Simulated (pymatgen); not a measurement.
# FeAs: X-ray and neutron lines compared

Westerveldite (FeAs) in the orthorhombic space group Pnma; a = 5.439 Å, b = 3.373 Å and c = 6.028 Å. The two patterns below are simulations from the same structure, for Co Kα₁ radiation (1.7890 Å) and neutrons of 1.225 Å (without magnetic scattering). The axis Q = 4π sin θ/λ doesn’t depend on the wavelength, so lines of the same planes stand at the same place.

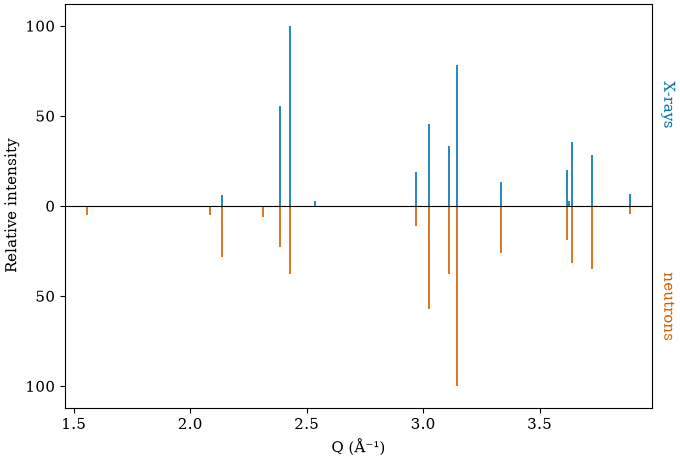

In the range that both cover, (111) (d = 2.589 Å) is the strongest line with X-rays and (211) (d = 1.998 Å) with neutrons. (111) goes from 100 % with X-rays to 38 % with neutrons. X-rays scatter from electrons, so As with 33 of them outweighs Fe with 26, and the atoms' scattering falls off towards high Q. Neutrons scatter from nuclei, without such a fall-off, and with scattering lengths that have nothing to do with the number of electrons: 6.6 fm for As and 9.4 fm for Fe. The X-ray pattern was computed with a B factor of 0.4 Å², the neutron pattern with B factors of 1.0 to 1.1 Å². Both patterns are scaled to their strongest line in the range shown; lines under about 1 % are missing.

Measured cost of the runs behind these results (pymatgen, FeAs), all on 1 thread of Arm Neoverse N1, shared host:

| run | wall time |
| --- | --- |
| X-ray powder pattern | 2.4 s |
| neutron powder pattern | 2.4 s |
